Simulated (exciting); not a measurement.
# The F K edge of LuF₃: the core exciton

LuF₃ in the trigonal space group P3̄m1, a = 3.816 Å and c = 4.207 Å. The absorbing F atom has two Lu at 2.10 Å as nearest neighbours. The all-electron program exciting solved the Bethe–Salpeter equation for the F K edge on LDA bands, with 25 empty bands on 4 × 4 × 4 k-points and a Lorentzian half width of 0.45 eV. The curves differ in how much of the interaction between the excited electron and the core hole they keep.

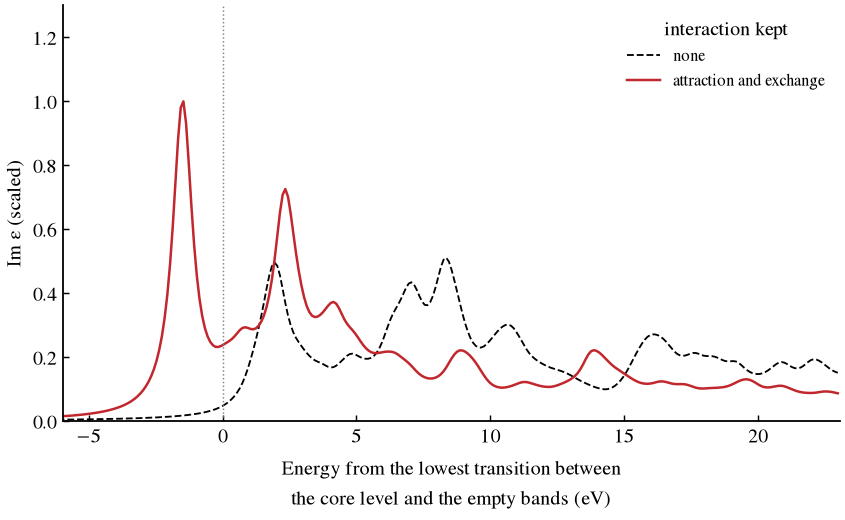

In the range drawn the curve without any interaction is highest at 1.9 and 8.3 eV, the one with the full interaction at −1.5 eV. Of the absorption drawn, the part below 3 eV rises from 16 to 45 %: the attraction between the electron and the hole moves weight down. The maximum at −1.5 eV lies under the onset: there the electron is bound to the core hole. On 64 k-points such energies aren't converged. Fine structure above the first lines is partly a ripple of the mesh. The crystal has two inequivalent F sites; this is one of them. The run says nothing on whether this crystal structure is the stable one.

Values given without a source come from calculations.

What the underlying runs cost (exciting, LDA, LAPW, LuF3, 4 atoms, k-mesh 4×4×4), on shared hosts:

| run | empty bands | hardware | wall time |
| --- | --- | --- | --- |
| SCF | – | 4 MPI ranks of Intel Xeon at 2.70GHz | 60 s |
| core-level BSE, from stored matrix elements | 25 | 4 MPI ranks of Intel Xeon at 2.70GHz | 15 min |
| independent-particle core spectrum, from stored matrix elements | 25 | 4 threads of Intel Xeon at 2.70GHz | 4.5 s |

Each time is that of one step. Some steps read the files of earlier runs, which need not all be listed here.
